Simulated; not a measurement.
# The hydrogen on a lattice site H_F in LiF (Fm-3m) at charge 0, part 2 of 2

One charge state (0) of a hydrogen on a lattice site in LiF (Fm-3m), run in a cell of 54 host atoms with 1 F taken out and 1 H put in.

Plane-wave PAW DFT, PBEsol and HSE06; relaxation and single points of a defect supercell.

So far. Step 3 (Geometry, HSE06): The largest force component ends at 0.0265 eV/Å, within the tolerance of 0.03 eV/Å.

**4. Single point on the relaxed structure**

Level of this step: plane-wave PAW DFT, HSE06; single point of a supercell; PAW set soft_1.

Exact exchange opens the gap and lessens the self-interaction that spreads bound carriers; this run is a single point that starts from the saved hybrid relaxation. This run also reports how far each state near the gap is spread.

File q0.hyb/input.yaml:

```yaml
crystal:
  checkpoint: "../q0.hrelax.run"
  host: checkpoint
basis:
  ecutwfc: 420
  xc_grid: 2
hamiltonian:
  xc: hse06
  pseudopotentials: { kind: paw, paw: { folder: soft_1 } }
kpoints:
  mp_grid: { grid: [1, 1, 1] }
scf:
  occupations: { method: fixed }
  max_iter: 80
output:
  forces: true
  charged_corrections:
    epsilon: 2.09
    static_epsilon: 9.46
    defect_position: [0.5, 0.5, 0.5]
  eigenvalues: true
  eigenstates: { localisation: true }
  populations: true
checkpoint:
  read: "../q0.hrelax.run"
  write: "../q0.hyb.run"
  compress: false
  write_wavefunctions: false
  write_every: 100000
```

Run with:

```bash
> dft run input.yaml --threads 4 --pin off --max-ram 14131MiB --backend cpu --events-out ev --progress --plain --runs-dir out
```

Numbers of over 12 decimals in the logs are rounded to 6 here.

What it wrote:

```text
[...]
Crystal: 54 atoms, lattice volume = 434.138 Å³
Basis set: ecut = 420 eV, 8441 PW (Γ), exchange–correlation on 120×120×120 points (8 copies of the dense FFT grid, shifted against one another)
Bands: 186, of which v1, the nominal top of the filled ones, is band 132 counted from 1 (131 counted from 0)
Symmetry: 1 space group operations
[...]
k-points: 1
[...]
Stability of the state it starts from, as read at its close in the unpolarized treatment: not read, because the functional holds exact exchange (a hybrid, or Hartree-Fock), whose exchange loop this test does not read (fock_operator)
[...]
Frozen-core exchange: fock
[...]
SCF iter   2: F=-26640.200348 eV  HF=-26640.200348 eV  |F-HF|=1.46e-10  |Δ(HF+E_count)|=  5.97e-10  Δρ=3.96e-7  dr2=3.67e-10  ethr=3.99e-12 (applied; sched 1.00e-12)  ⟨swp⟩=3.0  Hψ=411  notcnv=0
SCF 1 converged in 2 iterations: F = -26640.200348 eV  dr2 = 3.67e-10
[...]
atom  33  Li     0.00094277    -0.02016286     0.00621398
  [... 1 atom left out ...]
  atom  35  Li     0.02037059    -0.00142898     0.00216390
  [... 9 atoms left out ...]
  atom  45  Li    -0.02361864     0.00289004    -0.00316120
  [... 1 atom left out ...]
  atom  47  Li    -0.00328198     0.02650628    -0.00003371
  [... 3 atoms left out ...]
  atom  51  Li    -0.00252395    -0.00064929     0.02650890
  [... 3 atoms left out ...]
  max |Σ_I F_I| component: 1.85e-5 eV/Å
--- Band table (eV) ---
[...]
--- Löwdin populations: 54 sites ---
  site symbol       q [e]
     0     Li      2.2098
     1      F      7.7429
  [... 7 atoms left out ...]
     9      F      7.7435
  [... 1 atom left out ...]
    11      F      7.7435
  [... 3 atoms left out ...]
    15      F      7.7435
  [... 11 atoms left out ...]
    27      H      1.5831
    28     Li      2.2336
  [... 3 atoms left out ...]
    32     Li      2.2336
  [... 1 atom left out ...]
    34     Li      2.2336
  [... 9 atoms left out ...]
    44     Li      2.2336
  [... 1 atom left out ...]
    46     Li      2.2337
  [... 3 atoms left out ...]
    50     Li      2.2337
  [... 3 atoms left out ...]
  spilling = 0.004951 (of n_electrons = 264.000000)
[key lines of the parts left out:]
Free energy (F): -26640.200348 eV
Fermi energy:    1.919606 eV
```

It took 22 s on 4 threads of Arm Neoverse V1, shared host; peak memory 0.94 GiB.

The column dr2 measures how far the density is from self-consistency, as an energy; F and HF (Harris–Foulkes) agree once it is small.

Under HSE06 at the zone centre alone the largest force component on this structure is 0.03 eV/Å.

States next to the filling edge at the first k-point, on the run's own zero (eigenstates.tsv). The participation number counts the atoms that a state is spread over, of 54; bands count from 0.

```tsv
spin	band	energy (eV)	occupation	participation	largest share on	share
both	126	-0.953	2.00	14.3	F4	0.13
both	127	-0.952	2.00	14.4	F20	0.13
both	128	-0.794	2.00	25.4	F50	0.05
both	129	-0.794	2.00	25.4	F42	0.05
both	130	-0.794	2.00	25.5	F50	0.05
both	131	1.920	2.00	2.1	H28	0.68
both	132	10.962	0.00	51.1	Li1	0.03
both	133	12.006	0.00	27.2	H28	0.10
both	134	12.007	0.00	27.3	H28	0.10
both	135	12.008	0.00	27.0	H28	0.10
both	136	12.406	0.00	33.9	F48	0.04
```

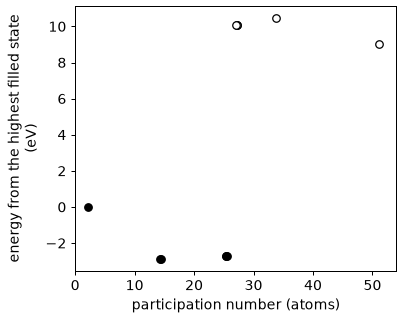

States next to the filling edge at the first k-point: energy against spread. Filled marks are occupied, open marks empty.

Under HSE06 at the zone centre alone, the highest filled state is spread over 2 of 54 atoms, and the lowest empty one, 9.04 eV above it, is spread over 51 of 54 atoms.

Valence electrons by atom (Löwdin), nearest atoms first, with the excess over far atoms of the same element, which can also hold differences between inequivalent host sites (the log counts sites from 0):

```tsv
atom	distance from the centre (Å)	electrons	excess
H28	0.01	1.583	-
Li29	2.01	2.234	0.025
Li35	2.01	2.234	0.025
Li33	2.01	2.234	0.025
Li47	2.01	2.234	0.025
Li51	2.02	2.234	0.025
Li45	2.02	2.234	0.025
F12	2.83	7.743	0.000
```

**5. Single point on the relaxed structure**

Exact exchange opens the gap and lessens the self-interaction that spreads bound carriers; this run is a single point that starts from the saved hybrid relaxation.

The sampling is now one point at (¼, ¼, ¼).

q0.hybq/input.yaml, as its differences from q0.hyb/input.yaml of step 4:

```diff
@@ -10,3 +10,3 @@
 kpoints:
-  mp_grid: { grid: [1, 1, 1] }
+  mp_grid: { grid: [1, 1, 1], shift: [0.25, 0.25, 0.25] }
 scf:
@@ -21,7 +21,5 @@
   eigenvalues: true
-  eigenstates: { localisation: true }
-  populations: true
 checkpoint:
   read: "../q0.hrelax.run"
-  write: "../q0.hyb.run"
+  write: "../q0.hybq.run"
   compress: false
```

What it wrote:

```text
[...]
Warning: kpoints.mp_grid.shift: disabling space-group detection — at a shift other than 0 and half a step a hybrid functional's run that is held to the crystal's symmetry can end above its lowest state, and by default nothing tells of it, so the full k-mesh [...]
[...]
Crystal: 54 atoms, lattice volume = 434.138 Å³
Basis set: ecut = 420 eV, 8441 PW (Γ), exchange–correlation on 120×120×120 points (8 copies of the dense FFT grid, shifted against one another)
Bands: 186, of which v1, the nominal top of the filled ones, is band 132 counted from 1 (131 counted from 0)
Symmetry: 1 space group operations
k-points: 1
[...]
SCF iter   4: F=-26641.472299 eV  HF=-26641.472556 eV  |F-HF|=2.57e-4  |Δ(HF+E_count)|=   1.41e-3  Δρ=6.33e-4  dr2=8.91e-4  ethr=3.09e-6  ⟨swp⟩=3.0  Hψ=413  notcnv=0
SCF 1 stopped early in 4 iterations: F = -26641.472299 eV  dr2 = 8.91e-4
[...]
Frozen-core exchange: fock
[...]
E sigma→0 (E₀):  -26640.368689 eV
Fermi energy:    1.977711 eV
[...]
--- Forces (eV/Å), atoms counted from 1 ---
  atom   1  Li     0.00082709     0.00187340    -0.00222036
  atom   2  F      0.00351310     0.00004102    -0.00099125
  [... 7 atoms left out ...]
  atom  10  F      0.00319600     0.01223077     0.00761164
  [... 1 atom left out ...]
  atom  12  F     -0.00600659    -0.00152311     0.01041156
  [... 3 atoms left out ...]
  atom  16  F     -0.01220120     0.00821909    -0.00371335
  [... 11 atoms left out ...]
  atom  28  H     -0.00327460     0.00170046     0.00101125
  atom  29  Li    -0.00434300    -0.00610263    -0.00975900
  [... 3 atoms left out ...]
  atom  33  Li    -0.00247046    -0.00977494     0.00279539
  [... 1 atom left out ...]
  atom  35  Li     0.00997711     0.00198827     0.00558922
  [... 9 atoms left out ...]
  atom  45  Li    -0.01323519    -0.00052887    -0.00658895
  [... 1 atom left out ...]
  atom  47  Li     0.00012837     0.01609764     0.00341104
  [... 3 atoms left out ...]
  atom  51  Li     0.00087990     0.00279834     0.01609258
  [... 3 atoms left out ...]
  max |Σ_I F_I| component: 2.25e-5 eV/Å
--- Band table (eV) ---
[...]
[key lines of the parts left out:]
Free energy (F): -26640.368689 eV
```

Wall time 67 s (4 threads); peak memory 1.1 GiB; 3.9 min of CPU time.

Under HSE06 at one point at (¼, ¼, ¼) the largest force component on this structure is 0.02 eV/Å. Filled and empty levels lie 9.13 eV apart, against 7.25 eV under PBEsol at the same k-points.

From the caveats of place-levels on the HSE06 run of this state at one point at (¼, ¼, ¼), each cut to its opening words:

- charge 0: its alignment with the host at atomic sites is doubtful: the cell is too small to show whether the defect's potential has decayed: take a larger one

**6. What came out**

| Property | Result |
| --- | --- |
| charge | 0 |
| total moment | none, the run has no spin polarisation |
| energy gained in the first finished relaxation of this state as set up | 0.29 eV, from the randomly displaced start |
| largest displacement from the ideal sites (PBEsol) | 0.01 Å |
| neighbours of H28 (PBEsol) | Li 2.01, Li 2.01, Li 2.01, Li 2.01, Li 2.01, Li 2.01 Å |
| move of H28 off its site | 0.00 Å |
| highest filled state at the first k-point | spread over 2 of 54 atoms |
| lowest empty state at the first k-point | 9.04 eV above it, spread over 51 of 54 atoms |

What this shows: At charge 0 the cell relaxes by 0.29 eV from its start (a figure that depends in part on that start) in its first finished relaxation; after the last one (PBEsol) atoms stand up to 0.01 Å from the ideal sites; at the first k-point the highest filled state is spread over 2 of 54 atoms and the lowest empty one lies 9.04 eV above it. place-levels (HSE06) holds charge 0 at 0 μB, and puts (+1/0) at 3.33 eV and (0/−1) at 11.63 eV (with band filling) above the valence top, with a gap of 11.55 eV. The energy fell by 0.291 eV from the randomly displaced start; against the sites as typed, Li35 ends farthest off, by 0.01 Å, once the mean shift is taken out. The forces under HSE06 were under the tolerance (0.03 eV/Å) from the start, so no atom moved. What this leaves open: one k-point off the zone centre stands for the whole zone; the images are only 8.5 Å apart.

[Logs are printed without paths, hosts, clocks, repeated set-up lines and the standing remarks that a program may print on its own settings, such as how far it seeks lower states.]

[Hosts, paths, dates, database ids (printed as entryN), source tags and the programs' standing remarks are cut or masked in the printed files.]

[A defect's name tells the site on which it was built; relaxed atoms can leave that site.]

[For some hosts the program warned that the k-mesh of the response run may be too coarse for force constants and the static dielectric constant; such warnings are not shown here.]
